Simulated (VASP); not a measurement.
# Electron bands of CdSe, by element

CdSe (space group F4̄3m, No. 216), with a = 6.300 Å. Calculated in VASP with the LDA functional (7 × 7 × 7 k-points). The size of the dots shows how much of each state lies on each element, as shares of the weight projected on atoms.

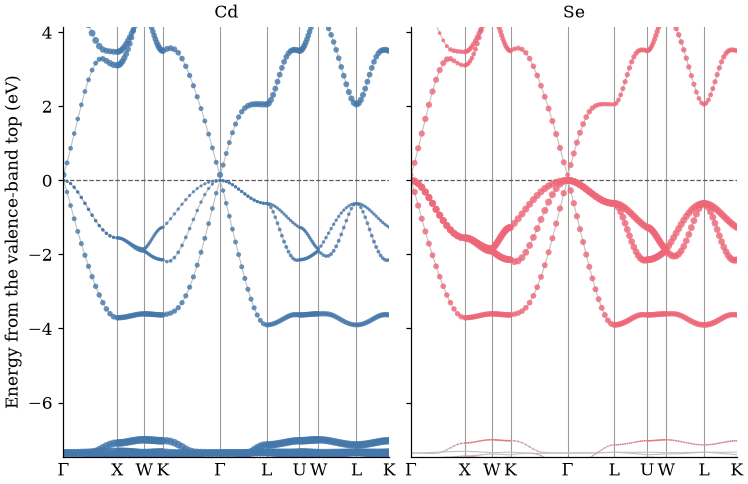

At the valence-band top, at Γ, 84 % of the weight lies on Se and 16 % on Cd. At the conduction-band bottom, at Γ, 63 % of the weight lies on Cd and 37 % on Se. Both band edges lie at Γ on this path. The smallest gap on the path, 0.15 eV, is a vertical one to within 0.01 eV. Gaps from LDA tend to fall short of measured ones, often by a third or more. Spin–orbit coupling isn't included.

The run (VASP, SCF and bands, LDA, CdSe, 2 atoms, k-mesh 7×7×7, cutoff 400 eV) took 77 s on 2 MPI ranks of AMD EPYC 7R43 (Zen 3), shared host.
